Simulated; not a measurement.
# C2H2ClN: one molecule under many settings

How do the results and run time of C2H2ClN respond when the settings are drawn wide?

Computed with an electronic-structure code, Gaussian basis. Level: the settings change from run to run.

**1. The molecule**

The structure was relaxed beforehand with PBE0-D4 in a triple-zeta def2 set.

SMILES `N#CCCl`, 6 atoms, charge 0, spin multiplicity 1.

Atoms are counted from 1 here; the program's logs count them from 0.

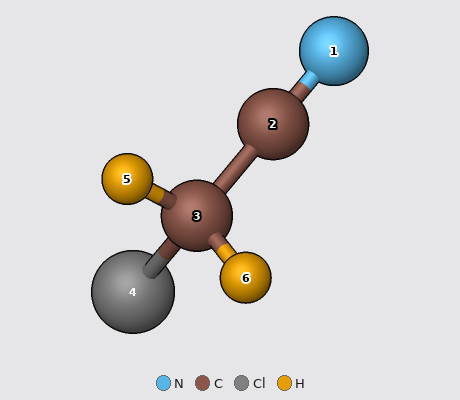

The structure; nitrogen blue, carbon brown, chlorine grey, hydrogen amber; atoms are numbered from 1 in the order of the file.

As a file:

```xyz
6
C2H2ClN
N     0.5526   -1.9107    0.8613
C     0.2968   -0.8821    0.4187
C    -0.0040    0.4267   -0.1272
Cl   -1.4603    0.3941   -1.1421
H     0.8283    0.7721   -0.7399
H    -0.1714    1.1358    0.6830
```

**2. wPBEh/def2-mTZVP**

Set apart from the defaults: charge +1, multiplicity 2.

Contents of in.yaml:

```yaml
crystal:
  periodic: [false, false, false]
  atoms:
    - {symbol: N, position_ang: [0.552559, -1.910681, 0.861349]}
    - {symbol: C, position_ang: [0.296757, -0.882109, 0.418667]}
    - {symbol: C, position_ang: [-0.003959, 0.426702, -0.127221]}
    - {symbol: Cl, position_ang: [-1.460297, 0.394091, -1.142066]}
    - {symbol: H, position_ang: [0.828299, 0.772064, -0.739892]}
    - {symbol: H, position_ang: [-0.171361, 1.135833, 0.682964]}
basis:
  gaussian: {orbitals: def2-mTZVP}
total_charge: 1
magnetization: {spin_polarized: true, initial_magnetization: 1}
hamiltonian: {xc: {name: wPBEh}}
output: {forces: true}
```

Command:

```
dft run in.yaml --threads 2 --pin off --events-out ev --progress --plain --max-ram 4352MiB
```

The program printed:

```text
Functional definition: wPBEh
  name "wPBEh"
  cite "Heyd, Scuseria & Ernzerhof, J. Chem. Phys. 118, 8207 (2003) doi:10.1063/1.1564060"
  cite "Krukau, Vydrov, Izmaylov & Scuseria, J. Chem. Phys. 125, 224106 (2006) doi:10.1063/1.2404663"
  cite "Heyd & Scuseria, J. Chem. Phys. 120, 7274 (2004) doi:10.1063/1.1668634"
  cite "Ernzerhof & Perdew, J. Chem. Phys. 109, 3313 (1998) doi:10.1063/1.476928"
  cite "Perdew, Burke & Ernzerhof, Phys. Rev. Lett. 77, 3865 (1996) doi:10.1103/PhysRevLett.77.3865"
  parent pbe
  parameter a = 0.25
  parameter omega = 0.11/bohr
  exchange = wpbe_x - a*pbe_x_sr(omega) + a*exact_x_sr(omega)
  correlation = pbe_c
763 factors; integrals over basis functions are off by at most 1.2e-3 eV
73 factors; integrals over basis functions are off by at most 3.2e-7 eV
mean field evaluation 1: about -16088.9854 eV, gradient 4.8e1 eV
mean field evaluation 2: about -16050.4361 eV, gradient 8.9e1 eV
mean field evaluation 4: about -16099.6242 eV, gradient 1.1e1 eV
mean field evaluation 8: about -16100.4221 eV, gradient 9.9e-1 eV
mean field evaluation 16: about -16100.4279 eV, gradient 1.6e-3 eV
mean field evaluation 32: about -16099.8902 eV, gradient 2.1e0 eV
mean field evaluation 64: about -16099.7716 eV, gradient 6.5e0 eV
mean field -16100.42794945 eV, -591.6798138802 hartree, gradient 3.6e-6 eV, S^2 0.754759; 6 other end points of the search recorded, 0 dependent functions left out
the calculation of the forces begins
reference -16100.42798132 eV, -591.6798150516 hartree; 19, 18 occupied and 66, 67 virtual orbitals, 763 factors
Total energy: -16100.42798132 eV, -591.6798150516 hartree
Atom 0 at     0.552559    -1.910681     0.861349 Å, force     0.487228    -1.878244     0.822507 eV/Å
Atom 1 at     0.296757    -0.882109     0.418667 Å, force    -0.421636     2.550168    -0.948208 eV/Å
Atom 2 at    -0.003959     0.426702    -0.127221 Å, force    -0.654962    -2.087787     0.073608 eV/Å
Atom 3 at    -1.460297     0.394091    -1.142066 Å, force     0.232964     0.334843     0.078068 eV/Å
Atom 4 at     0.828299     0.772064    -0.739892 Å, force     0.366620     0.471947    -0.281169 eV/Å
Atom 5 at    -0.171361     1.135833     0.682964 Å, force    -0.010214     0.609074     0.255195 eV/Å
Dipole moment:     0.072532     0.725783    -0.134595 e Å
```

Wall time 7.5 s (2 threads of Intel Xeon Platinum 8488C, shared host).

Largest force 2.753 eV/Å, ⟨S²⟩ 0.755.

**3. revPBE/def2-SVP**

Set apart from the defaults: charge +1, multiplicity 2.

Edit in.yaml of step 2 so:

```diff
@@ -10,6 +10,5 @@
 basis:
-  gaussian: {orbitals: def2-mTZVP}
+  gaussian: {orbitals: def2-SVP}
 total_charge: 1
 magnetization: {spin_polarized: true, initial_magnetization: 1}
-hamiltonian: {xc: {name: wPBEh}}
-output: {forces: true}
+hamiltonian: {xc: {name: revPBE}}
```

The command is unchanged.

The program printed:

```text
Functional definition: revPBE
  name "revPBE"
  cite "Zhang & Yang, Phys. Rev. Lett. 80, 890 (1998) doi:10.1103/PhysRevLett.80.890"
  cite "Perdew, Burke & Ernzerhof, Phys. Rev. Lett. 77, 3865 (1996) doi:10.1103/PhysRevLett.77.3865"
  parameter kappa = 1.245
  parameter beta = 0.06672455060314922
  exchange = pbe_x(kappa = kappa, mu = beta*pi^2/3)
  correlation = pbe_c(beta = beta)
799 factors; their error is unknown
mean field evaluation 1: about -16083.8627 eV, gradient 4.8e1 eV
mean field evaluation 2: about -15999.5621 eV, gradient 1.1e2 eV
mean field evaluation 4: about -16095.8664 eV, gradient 1.3e1 eV
mean field evaluation 8: about -16097.3463 eV, gradient 4.5e-1 eV
mean field evaluation 16: about -16097.3050 eV, gradient 8.4e-3 eV
mean field evaluation 32: about -16096.2039 eV, gradient 7.1e0 eV
mean field evaluation 64: about -16097.0589 eV, gradient 1.0e0 eV
mean field evaluation 96: about -16097.1639 eV, gradient 8.5e-1 eV
mean field evaluation 128: about -16097.0382 eV, gradient 3.4e-1 eV
mean field -16097.30504193 eV, -591.5650491456 hartree, gradient 7.2e-6 eV, S^2 0.751406; 11 other end points of the search recorded, 0 dependent functions left out
reference -16097.30506895 eV, -591.5650501385 hartree; 19, 18 occupied and 51, 52 virtual orbitals, 799 factors
Total energy: -16097.30506895 eV, -591.5650501385 hartree
```

It took 6.5 s on 2 threads of Intel Xeon Platinum 8488C, shared host.

⟨S²⟩ 0.751.

**4. PBE/aug-pcseg-2**

Options: charge -1, multiplicity 2, a grid of angular degree 11, D3(BJ) with three-body dispersion.

Edit in.yaml of step 3 so:

```diff
@@ -10,5 +10,5 @@
 basis:
-  gaussian: {orbitals: def2-SVP}
-total_charge: 1
+  gaussian: {orbitals: aug-pcseg-2, final_grid: {core_spheres: 5, valence_spheres: 4, degree: 11}}
+total_charge: -1
 magnetization: {spin_polarized: true, initial_magnetization: 1}
-hamiltonian: {xc: {name: revPBE}}
+hamiltonian: {xc: {name: PBE}, dispersion: d3bjatm}
```

Launched as before.

The program printed:

```text
Functional definition: PBE
  name "PBE"
  cite "Perdew, Burke & Ernzerhof, Phys. Rev. Lett. 77, 3865 (1996) doi:10.1103/PhysRevLett.77.3865"
  parent pbe
  parameter kappa = 0.804
  parameter beta = 0.06672455060314922
  exchange = pbe_x(kappa = kappa, mu = beta*pi^2/3)
  correlation = pbe_c(beta = beta)
1029 factors; their error is unknown
mean field evaluation 1: about -16102.6449 eV, gradient 4.0e1 eV
mean field evaluation 2: about -15890.4446 eV, gradient 1.2e2 eV
mean field evaluation 4: about -16109.5331 eV, gradient 1.5e1 eV
mean field evaluation 8: about -16110.8667 eV, gradient 2.6e0 eV
mean field evaluation 16: about -16110.8751 eV, gradient 3.0e-1 eV
mean field evaluation 32: about -16110.8756 eV, gradient 3.9e-4 eV
mean field evaluation 64: about -16110.8529 eV, gradient 1.3e-5 eV
mean field evaluation 96: about -16110.7487 eV, gradient 1.5e0 eV
mean field evaluation 128: about -16110.7970 eV, gradient 8.9e-1 eV
a density is far from that of the atoms, so the factors are made again for it
1475 factors; integrals over basis functions are off by at most 7.7e-4 eV
mean field evaluation 160: about -16110.8756 eV, gradient 1.2e-5 eV
mean field -16110.87558923 eV, -592.0637575606 hartree, gradient 1.2e-5 eV, S^2 0.750104; 0 other end points of the search recorded, 0 dependent functions left out
reference -16110.87565301 eV, -592.0637599044 hartree; 20, 19 occupied and 214, 215 virtual orbitals, 1475 factors
Total energy: -16110.99136274 eV, -592.0680121585 hartree
```

Run time: 24 s. Hardware: 2 threads of Intel Xeon Platinum 8488C, shared host; peak memory 0.8 GiB.

⟨S²⟩ 0.750.

**5. revPBE0/def2-mTZVP**

Options: D4 dispersion, the search for lower states set to full.

Edit in.yaml of step 4 so:

```diff
@@ -10,5 +10,4 @@
 basis:
-  gaussian: {orbitals: aug-pcseg-2, final_grid: {core_spheres: 5, valence_spheres: 4, degree: 11}}
-total_charge: -1
-magnetization: {spin_polarized: true, initial_magnetization: 1}
-hamiltonian: {xc: {name: PBE}, dispersion: d3bjatm}
+  gaussian: {orbitals: def2-mTZVP}
+hamiltonian: {xc: {name: revPBE0}, dispersion: d4}
+scf: {lower_state_search: full}
```

Launched as before.

The program printed:

```text
Functional definition: revPBE0
  name "revPBE0"
  cite "Zhang & Yang, Phys. Rev. Lett. 80, 890 (1998) doi:10.1103/PhysRevLett.80.890"
  cite "Adamo & Barone, J. Chem. Phys. 110, 6158 (1999) doi:10.1063/1.478522"
  cite "Perdew, Burke & Ernzerhof, Phys. Rev. Lett. 77, 3865 (1996) doi:10.1103/PhysRevLett.77.3865"
  parameter a = 0.25
  parameter kappa = 1.245
  parameter beta = 0.06672455060314922
  exchange = (1 - a)*pbe_x(kappa = kappa, mu = beta*pi^2/3) + a*exact_x
  correlation = pbe_c(beta = beta)
823 factors; their error is unknown
mean field evaluation 1: about -16111.9187 eV, gradient 4.3e1 eV
mean field evaluation 2: about -16107.6283 eV, gradient 6.1e1 eV
mean field evaluation 4: about -16115.9864 eV, gradient 3.4e0 eV
mean field evaluation 8: about -16116.0127 eV, gradient 5.8e-2 eV
mean field evaluation 16: about -16111.9709 eV, gradient 4.3e1 eV
mean field -16116.06499564 eV, -592.2544647285 hartree, gradient 6.7e-5 eV, S^2 0.000000; 0 other end points of the search recorded, 0 dependent functions left out
reference -16116.06502419 eV, -592.2544657777 hartree; 19, 19 occupied and 66, 66 virtual orbitals, 823 factors
Total energy: -16116.32041466 eV, -592.2638512043 hartree
```

Wall time 0.9 s (2 threads of Intel Xeon Platinum 8488C, shared host).

**6. revPBE0/aug-pcseg-2**

This run has charge +1, multiplicity 2, coordinates scaled by 0.96, density fitting with def2-universal-jkfit, D4 dispersion.

Contents of in.yaml:

```yaml
crystal:
  periodic: [false, false, false]
  atoms:
    - {symbol: N, position_ang: [0.530457, -1.834253, 0.826895]}
    - {symbol: C, position_ang: [0.284887, -0.846825, 0.401920]}
    - {symbol: C, position_ang: [-0.003800, 0.409634, -0.122133]}
    - {symbol: Cl, position_ang: [-1.401885, 0.378327, -1.096384]}
    - {symbol: H, position_ang: [0.795167, 0.741181, -0.710296]}
    - {symbol: H, position_ang: [-0.164506, 1.090400, 0.655645]}
basis:
  gaussian: {orbitals: aug-pcseg-2, fitting: {mean_field: def2-universal-jkfit}}
total_charge: 1
magnetization: {spin_polarized: true, initial_magnetization: 1}
hamiltonian: {xc: {name: revPBE0}, dispersion: d4}
output: {forces: true}
```

The command is unchanged.

The program printed:

```text
Functional definition: revPBE0
  name "revPBE0"
  cite "Zhang & Yang, Phys. Rev. Lett. 80, 890 (1998) doi:10.1103/PhysRevLett.80.890"
  cite "Adamo & Barone, J. Chem. Phys. 110, 6158 (1999) doi:10.1063/1.478522"
  cite "Perdew, Burke & Ernzerhof, Phys. Rev. Lett. 77, 3865 (1996) doi:10.1103/PhysRevLett.77.3865"
  parameter a = 0.25
  parameter kappa = 1.245
  parameter beta = 0.06672455060314922
  exchange = (1 - a)*pbe_x(kappa = kappa, mu = beta*pi^2/3) + a*exact_x
  correlation = pbe_c(beta = beta)
391 factors; integrals over basis functions are off by at most 9.6e-1 eV
mean field evaluation 1: about -16091.8956 eV, gradient 5.2e1 eV
mean field evaluation 2: about -16059.1259 eV, gradient 8.8e1 eV
mean field evaluation 4: about -16103.8282 eV, gradient 1.2e1 eV
mean field evaluation 8: about -16104.5624 eV, gradient 5.8e-1 eV
mean field evaluation 16: about -16104.5648 eV, gradient 1.6e-3 eV
mean field evaluation 32: about -16103.6620 eV, gradient 8.5e0 eV
mean field -16104.56482313 eV, -591.8318411838 hartree, gradient 9.0e-6 eV, S^2 0.755362; 3 other end points of the search recorded, 0 dependent functions left out
the calculation of the forces begins
reference -16104.56486294 eV, -591.8318426469 hartree; 19, 18 occupied and 215, 216 virtual orbitals, 391 factors
Total energy: -16104.78749884 eV, -591.8400243653 hartree
Atom 0 at     0.530457    -1.834253     0.826895 Å, force     1.881002    -7.522003     3.244624 eV/Å
Atom 1 at     0.284887    -0.846825     0.401920 Å, force    -1.126865     5.757739    -2.263735 eV/Å
Atom 2 at    -0.003800     0.409634    -0.122133 Å, force    -1.299760    -1.776327    -0.459037 eV/Å
Atom 3 at    -1.401885     0.378327    -1.096384 Å, force    -0.996613     0.446362    -0.814310 eV/Å
Atom 4 at     0.795167     0.741181    -0.710296 Å, force     1.739187     1.194841    -1.231663 eV/Å
Atom 5 at    -0.164506     1.090400     0.655645 Å, force    -0.196950     1.899388     1.524121 eV/Å
Dipole moment:    -0.004400     0.760109    -0.197421 e Å
```

Run time: 13 s. Hardware: 2 threads of Intel Xeon Platinum 8488C, shared host.

Largest force 8.405 eV/Å, ⟨S²⟩ 0.755.

(Continued in part 2 of 2.)
